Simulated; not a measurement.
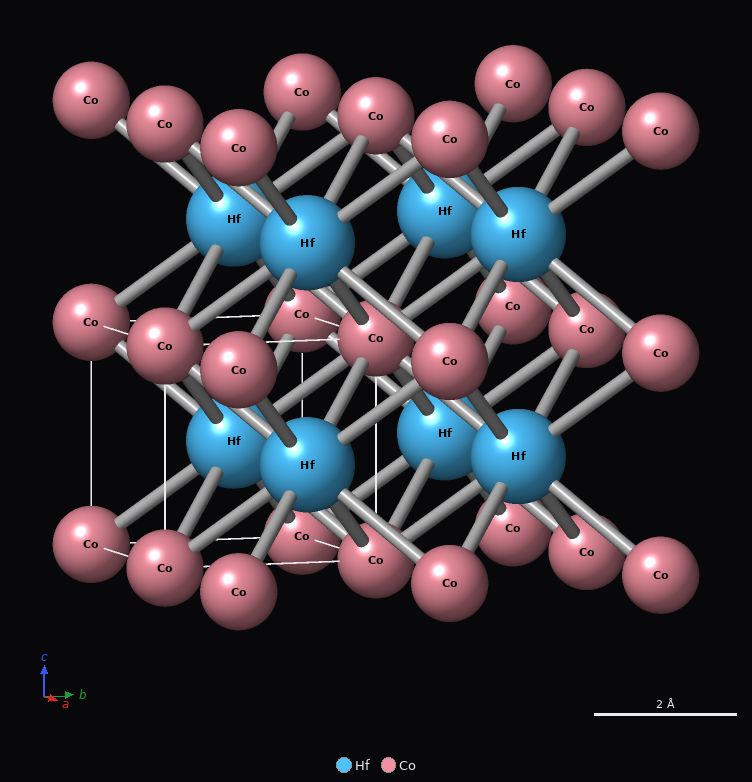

Figure 1. The input geometry (ball-and-stick view of the cell of the calculation, repeated 2 × 2 × 2, seen slightly off an axis). Near neighbours in the crystal (not all of them lie inside the picture): Hf has 8 Co at 2.74 Å; Co has 8 Hf at 2.74 Å.

Geometry relaxation of HfCo (part 1 of 2)

The run: geometry relaxation of HfCo (Pm-3m, 2 atoms in the cell). Method and program: DFT LDA, scalar-relativistic, plane waves, PAW, no spin polarisation.

The structure derives from an entry of the Crystallography Open Database.

## Log
```
Engine: dft, aarch64-unknown-linux-gnu
Pseudopotentials: kind: paw
Pseudopotential: Hf, paw, valence charge 26, recommended cutoff 420 eV (normal), Hf.paw
Pseudopotential: Co, paw, valence charge 17, recommended cutoff 420 eV (normal), Co.paw
Functional definition: SPW92
  exchange = slater_x
  correlation = pw_c
Crystal: 2 atoms, lattice volume = 31.674 Å³
Basis set: ecut = 520 eV, 847 PW (Γ)
Bands: 26, of which v1, the nominal top of the filled ones, is band 22 counted from 1 (21 counted from 0)
Symmetry: 48 space group operations
Space group: Pm-3m (ITA 221), of the structure as read, at distance tolerance 3.2e-5 Å
k-points: 20 of 216
Non-local potential: Hf, projectors of the file, l = 0: 3, l = 1: 2, l = 2: 2, l = 3: 3
Non-local potential: Co, projectors of the file, l = 0: 3, l = 1: 2, l = 2: 3, l = 3: 1
PAW form: soft (Blöchl's): semilocal exchange-correlation on the pseudo side does not see the compensation charge
PAW frozen core: Hf, regenerated for the run's functional, and the local potential with it (the file was generated under x = pbe(κ = 0.804, μ = 0.2195149727645171), c = pbe(β = 0.06672455060314922))
PAW frozen core: Co, regenerated for the run's functional, and the local potential with it (the file was generated under x = pbe(κ = 0.804, μ = 0.2195149727645171), c = pbe(β = 0.06672455060314922))
PAW one-centre angular grid: Hf, 590 points (default); XC on 64 Gauss nodes
PAW one-centre angular grid: Co, 590 points (default); XC on 64 Gauss nodes
Initial density: superposition of atomic densities (neutral atoms: chi_scale 0, normalization atom), corrected by the library's trained network
Initial wavefunctions: pseudopotential atomic-orbital guess
Functional: x = slater, c = lda
SCF iter   1: F=—  HF=-20540.391849 eV  |F-HF|=—  |Δ(HF+E_count)|=         —  Δρ=1.40e-2  dr2=2.79e-2  ethr=1.77e-3  ⟨swp⟩=4.3  Hψ=1774  notcnv=0
preconditioner: auto → Kerker (q_TF=auto, 2.871 Å⁻¹)  [metal: Δε(μ)=0.045 eV  Ē_g=13.982 eV  σ=0.100 eV  W_gap=0.25  n_scr=18 (ndim 8)  ℏωp=37.9 eV  f_vac=0.000  D(μ)=1.05/eV (n_scr^D=6)]
SCF iter   2: F=—  HF=-20540.389211 eV  |F-HF|=—  |Δ(HF+E_count)|=   2.64e-3  Δρ=5.44e-3  dr2=3.52e-3  ethr=6.50e-5  ⟨swp⟩=2.0  Hψ=986  notcnv=0  defer=1
SCF iter   3: F=—  HF=-20540.388972 eV  |F-HF|=—  |Δ(HF+E_count)|=   2.39e-4  Δρ=1.18e-3  dr2=2.29e-4  ethr=8.19e-6  ⟨swp⟩=1.8  Hψ=593  notcnv=0  defer=3
SCF iter   4: F=—  HF=-20540.388953 eV  |F-HF|=—  |Δ(HF+E_count)|=   1.89e-5  Δρ=2.31e-4  dr2=9.70e-6  ethr=5.34e-7  ⟨swp⟩=2.1  Hψ=893  notcnv=0  defer=3
SCF iter   5: F=—  HF=-20540.388936 eV  |F-HF|=—  |Δ(HF+E_count)|=   1.75e-5  Δρ=1.54e-4  dr2=7.58e-6  ethr=2.26e-8  ⟨swp⟩=2.0  Hψ=908  notcnv=0  defer=3
SCF iter   6: F=—  HF=-20540.388932 eV  |F-HF|=—  |Δ(HF+E_count)|=   3.34e-6  Δρ=6.59e-5  dr2=1.33e-6  ethr=1.76e-8  ⟨swp⟩=2.0  Hψ=871  notcnv=0  defer=3
SCF iter   7: F=—  HF=-20540.388932 eV  |F-HF|=—  |Δ(HF+E_count)|=   3.88e-7  Δρ=2.86e-5  dr2=2.55e-7  ethr=3.09e-9  ⟨swp⟩=2.0  Hψ=819  notcnv=0  defer=3
SCF iter   8: F=-20540.388932 eV  HF=-20540.388932 eV  |F-HF|=1.42e-8  |Δ(HF+E_count)|=   6.34e-8  Δρ=6.46e-6  dr2=1.33e-8  ethr=2.33e-10  ⟨swp⟩=5.9  Hψ=2102  notcnv=0
SCF 1 converged in 8 iterations: F = -20540.388932 eV  dr2 = 1.33e-8
  greatest PAW one-centre occupation: 1.001 electrons in one spin orbital (limit 2), on the Co atom at site 1 (counted from 0), in its partial waves of l = 1
relax step   1: F+E_penalty+E_count = -20540.38893198 eV  Δ(F+E_penalty+E_count) = +0.000e0 eV  max|allowed force component| = 6.087e-29 eV/Å  Δτ_max = 0.0000 Å  P = -13.357 GPa  Ω = 31.674 Å³  (8 SCF iters, dr2 threshold 1.00e-7 eV, accepted)
Crystal: 2 atoms, lattice volume = 27.159 Å³
Basis set: ecut = 520 eV, 739 PW (Γ)
Initial density: handed on by an earlier stage of this run
Initial wavefunctions: those handed on with the density
iter 1 solved again at ethr=2.61e-3 eV; its pass at ethr=3.10e-3 eV (dr2=1.12e0 eV) is discarded
SCF iter   1: F=—  HF=-20540.474973 eV  |F-HF|=—  |Δ(HF+E_count)|=         —  Δρ=7.07e-2  dr2=1.13e0  ethr=2.61e-3  ⟨swp⟩=1.0  Hψ=2766  notcnv=0
preconditioner: auto → none  [metal: Δε(μ)=0.122 eV  Ē_g=14.301 eV  σ=0.100 eV  W_gap=0.50  n_scr=6 (ndim 8)  ℏωp=40.9 eV  f_vac=0.000  D(μ)=2.08/eV (n_scr^D=26)]
SCF iter   2: F=—  HF=-20540.414151 eV  |F-HF|=—  |Δ(HF+E_count)|=   6.08e-2  Δρ=2.25e-2  dr2=1.46e-1  ethr=2.61e-3  ⟨swp⟩=1.9  Hψ=578  notcnv=0
SCF iter   3: F=—  HF=-20540.403960 eV  |F-HF|=—  |Δ(HF+E_count)|=   1.02e-2  Δρ=6.03e-3  dr2=8.23e-3  ethr=3.39e-4  ⟨swp⟩=1.9  Hψ=661  notcnv=0  defer=1
SCF iter   4: F=—  HF=-20540.403303 eV  |F-HF|=—  |Δ(HF+E_count)|=   6.58e-4  Δρ=1.40e-3  dr2=4.78e-4  ethr=1.91e-5  ⟨swp⟩=2.0  Hψ=716  notcnv=0  defer=3
SCF iter   5: F=—  HF=-20540.402836 eV  |F-HF|=—  |Δ(HF+E_count)|=   4.67e-4  Δρ=5.46e-4  dr2=1.98e-5  ethr=1.11e-6  ⟨swp⟩=2.0  Hψ=914  notcnv=0  defer=3
SCF iter   6: F=—  HF=-20540.402856 eV  |F-HF|=—  |Δ(HF+E_count)|=   1.99e-5  Δρ=1.36e-4  dr2=2.84e-6  ethr=4.60e-8  ⟨swp⟩=2.0  Hψ=931  notcnv=0  defer=3
SCF iter   7: F=—  HF=-20540.402856 eV  |F-HF|=—  |Δ(HF+E_count)|=   1.00e-7  Δρ=1.84e-5  dr2=8.89e-8  ethr=4.65e-10  ⟨swp⟩=4.6  Hψ=2276  notcnv=0
SCF iter   8: F=-20540.402856 eV  HF=-20540.402856 eV  |F-HF|=3.40e-9  |Δ(HF+E_count)|=   4.69e-8  Δρ=1.59e-6  dr2=7.40e-10  ethr=2.07e-10  ⟨swp⟩=4.0  Hψ=1723  notcnv=0
SCF 2 converged in 8 iterations: F = -20540.402856 eV  dr2 = 7.40e-10
relax step   2: F+E_penalty+E_count = -20540.40285565 eV  Δ(F+E_penalty+E_count) = -1.392e-2 eV  max|allowed force component| = 1.341e-29 eV/Å  Δτ_max = 0.0000 Å  P = +16.053 GPa  Ω = 27.159 Å³  energy of the carried Pulay correction = +3.646e-4 eV  (8 SCF iters, dr2 threshold 2.00e-7 eV, accepted)
Crystal: 2 atoms, lattice volume = 29.451 Å³
Basis set: ecut = 520 eV, 751 PW (Γ)
iter 1 solved again at ethr=7.87e-4 eV; its pass at ethr=3.10e-3 eV (dr2=3.39e-1 eV) is discarded
SCF iter   1: F=—  HF=-20540.519950 eV  |F-HF|=—  |Δ(HF+E_count)|=         —  Δρ=3.69e-2  dr2=3.42e-1  ethr=7.87e-4  ⟨swp⟩=1.0  Hψ=2536  notcnv=0
preconditioner: auto → Kerker (q_TF=auto, 2.906 Å⁻¹)  [metal: Δε(μ)=0.010 eV  Ē_g=14.118 eV  σ=0.100 eV  W_gap=0.06  n_scr=18 (ndim 8)  ℏωp=39.3 eV  f_vac=0.000  D(μ)=1.67/eV (n_scr^D=18)]
SCF iter   2: F=—  HF=-20540.501573 eV  |F-HF|=—  |Δ(HF+E_count)|=   1.84e-2  Δρ=1.33e-2  dr2=5.51e-2  ethr=7.87e-4  ⟨swp⟩=1.9  Hψ=576  notcnv=0
SCF iter   3: F=—  HF=-20540.498028 eV  |F-HF|=—  |Δ(HF+E_count)|=   3.54e-3  Δρ=1.94e-3  dr2=1.47e-3  ethr=1.28e-4  ⟨swp⟩=1.6  Hψ=539  notcnv=0
SCF iter   4: F=—  HF=-20540.498092 eV  |F-HF|=—  |Δ(HF+E_count)|=   6.42e-5  Δρ=9.61e-4  dr2=1.98e-4  ethr=3.43e-6  ⟨swp⟩=2.0  Hψ=944  notcnv=0
SCF iter   5: F=—  HF=-20540.498053 eV  |F-HF|=—  |Δ(HF+E_count)|=   3.93e-5  Δρ=4.64e-4  dr2=3.19e-5  ethr=4.60e-7  ⟨swp⟩=2.0  Hψ=919  notcnv=0
SCF iter   6: F=—  HF=-20540.497991 eV  |F-HF|=—  |Δ(HF+E_count)|=   6.21e-5  Δρ=2.19e-4  dr2=1.07e-5  ethr=7.41e-8  ⟨swp⟩=2.0  Hψ=908  notcnv=0
SCF iter   7: F=—  HF=-20540.497992 eV  |F-HF|=—  |Δ(HF+E_count)|=   9.75e-7  Δρ=3.36e-5  dr2=2.46e-7  ethr=2.50e-8  ⟨swp⟩=2.0  Hψ=850  notcnv=0
SCF iter   8: F=-20540.497992 eV  HF=-20540.497992 eV  |F-HF|=3.53e-8  |Δ(HF+E_count)|=   5.58e-8  Δρ=1.34e-5  dr2=4.50e-8  ethr=4.65e-10  ⟨swp⟩=4.6  Hψ=1968  notcnv=0
SCF 3 converged in 8 iterations: F = -20540.497992 eV  dr2 = 4.50e-8
relax step   3: F+E_penalty+E_count = -20540.49799178 eV  Δ(F+E_penalty+E_count) = -9.514e-2 eV  max|allowed force component| = 5.128e-30 eV/Å  Δτ_max = 0.0000 Å  P = -1.611 GPa  Ω = 29.451 Å³  energy of the carried Pulay correction = +1.728e-4 eV  (8 SCF iters, dr2 threshold 2.00e-7 eV, accepted)
Crystal: 2 atoms, lattice volume = 29.226 Å³
iter 1 solved again at ethr=6.97e-6 eV; its pass at ethr=3.10e-3 eV (dr2=3.00e-3 eV) is discarded
SCF iter   1: F=—  HF=-20540.499471 eV  |F-HF|=—  |Δ(HF+E_count)|=         —  Δρ=3.63e-3  dr2=3.24e-3  ethr=6.97e-6  ⟨swp⟩=2.0  Hψ=2000  notcnv=0
preconditioner: auto → Resta (q_TF=auto, 2.910 Å⁻¹)  ε∞=8.8  [insulator: Δε(μ)=0.099 eV  Ē_g=14.128 eV  σ=0.100 eV  W_gap=0.51  n_scr=18 (ndim 8)  ℏωp=39.5 eV  f_vac=0.000  D(μ)=1.38/eV (n_scr^D=18)  ε∞_Penn≈8.8]
SCF iter   2: F=—  HF=-20540.499303 eV  |F-HF|=—  |Δ(HF+E_count)|=   1.68e-4  Δρ=1.34e-3  dr2=5.29e-4  ethr=6.97e-6  ⟨swp⟩=1.0  Hψ=520  notcnv=0
preconditioner: auto → Kerker (q_TF=auto, 2.910 Å⁻¹)  [metal: Δε(μ)=0.093 eV  Ē_g=14.129 eV  σ=0.100 eV  W_gap=0.48  n_scr=18 (ndim 8)  ℏωp=39.5 eV  f_vac=0.000  D(μ)=1.41/eV (n_scr^D=18)]
SCF iter   3: F=—  HF=-20540.499265 eV  |F-HF|=—  |Δ(HF+E_count)|=   3.85e-5  Δρ=2.77e-4  dr2=8.61e-6  ethr=1.23e-6  ⟨swp⟩=1.1  Hψ=523  notcnv=0
SCF iter   4: F=—  HF=-20540.499259 eV  |F-HF|=—  |Δ(HF+E_count)|=   5.20e-6  Δρ=9.78e-5  dr2=1.94e-6  ethr=2.00e-8  ⟨swp⟩=2.0  Hψ=955  notcnv=0
SCF iter   5: F=—  HF=-20540.499259 eV  |F-HF|=—  |Δ(HF+E_count)|=   8.19e-8  Δρ=2.27e-5  dr2=6.81e-8  ethr=4.52e-9  ⟨swp⟩=2.0  Hψ=857  notcnv=0
SCF iter   6: F=-20540.499259 eV  HF=-20540.499259 eV  |F-HF|=1.72e-8  |Δ(HF+E_count)|=   1.86e-7  Δρ=1.15e-5  dr2=2.56e-8  ethr=1.58e-10  ⟨swp⟩=4.2  Hψ=1854  notcnv=0
SCF 4 converged in 6 iterations: F = -20540.499259 eV  dr2 = 2.56e-8
relax step   4: F+E_penalty+E_count = -20540.49925910 eV  Δ(F+E_penalty+E_count) = -1.267e-3 eV  max|allowed force component| = 2.235e-30 eV/Å  Δτ_max = 0.0000 Å  P = -0.162 GPa  Ω = 29.226 Å³  energy of the carried Pulay correction = +1.910e-4 eV  (6 SCF iters, dr2 threshold 2.00e-7 eV, accepted)
Initial wavefunctions: pseudopotential atomic-orbital guess (no wavefunctions were taken with the density)
iter 1 solved again at ethr=7.92e-9 eV; its pass at ethr=3.10e-3 eV (dr2=3.41e-6 eV) is discarded
SCF iter   1: F=—  HF=-20540.499052 eV  |F-HF|=—  |Δ(HF+E_count)|=         —  Δρ=6.43e-5  dr2=1.04e-7  ethr=7.92e-9  ⟨swp⟩=4.0  Hψ=3755  notcnv=0
preconditioner: auto → Kerker (q_TF=auto, 2.910 Å⁻¹)  [metal: Δε(μ)=0.087 eV  Ē_g=14.129 eV  σ=0.100 eV  W_gap=0.46  n_scr=18 (ndim 8)  ℏωp=39.5 eV  f_vac=0.000  D(μ)=1.43/eV (n_scr^D=18)]
SCF iter   2: F=—  HF=-20540.499052 eV  |F-HF|=—  |Δ(HF+E_count)|=   3.98e-8  Δρ=3.46e-5  dr2=4.02e-8  ethr=2.41e-10  ⟨swp⟩=2.0  Hψ=885  notcnv=0
SCF iter   3: F=—  HF=-20540.499052 eV  |F-HF|=—  |Δ(HF+E_count)|=   2.06e-9  Δρ=1.55e-5  dr2=7.53e-9  ethr=9.35e-11  ⟨swp⟩=2.0  Hψ=778  notcnv=0
SCF iter   4: F=—  HF=-20540.499052 eV  |F-HF|=—  |Δ(HF+E_count)|=  7.71e-10  Δρ=4.05e-6  dr2=2.94e-9  ethr=1.75e-11  ⟨swp⟩=2.0  Hψ=875  notcnv=0
iter 5 did not close the SCF: its close was put off for the readings that it lacked (scf_convergence_deferred on its scf_iter line)
SCF iter   5: F=-20540.499052 eV  HF=-20540.499052 eV  |F-HF|=8.95e-10  |Δ(HF+E_count)|=  1.46e-11  Δρ=1.99e-6  dr2=1.07e-9  ethr=6.85e-12  ⟨swp⟩=1.0  Hψ=520  notcnv=0
SCF iter   6: F=-20540.499052 eV  HF=-20540.499052 eV  |F-HF|=2.91e-11  |Δ(HF+E_count)|=  1.24e-10  Δρ=2.56e-7  dr2=2.31e-11  ethr=2.50e-12  ⟨swp⟩=2.5  Hψ=1801  notcnv=0
SCF 5 converged in 6 iterations: F = -20540.499052 eV  dr2 = 2.31e-11
relax step   5: F+E_penalty+E_count = -20540.49905154 eV  Δ(F+E_penalty+E_count) = +2.076e-4 eV  max|allowed force component| = 6.179e-30 eV/Å  Δτ_max = 0.0000 Å  P = -0.157 GPa  Ω = 29.226 Å³  stress off target by 1.57e-1 GPa  SCF on the basis re-selected at this cell (its energy is not comparable with the rows above)  (6 SCF iters)
```

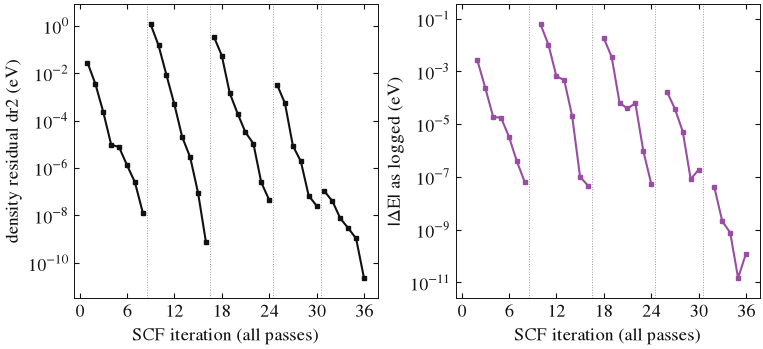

Figure 2. Convergence of the self-consistent field: density residual dr2 and size of the energy change against the SCF iteration. The dotted lines part the SCF passes of the relaxation: geometry steps, rejected trials and re-solves on a re-selected basis. The 5 passes take 6 to 8 iterations each, 36 in all.

Run time: the LDA cell relaxation behind this (2 atoms in its input) took 4.6 s (wall time) on 4 threads of Arm Neoverse N1, with a peak memory of 0.34 GiB. The command was `dft run input.yaml --threads 4 --pin off --max-ram 8192MiB --backend cpu --events-out ev --progress --plain --runs-dir out`. The host was shared, so the time is rough. The program was a development build.
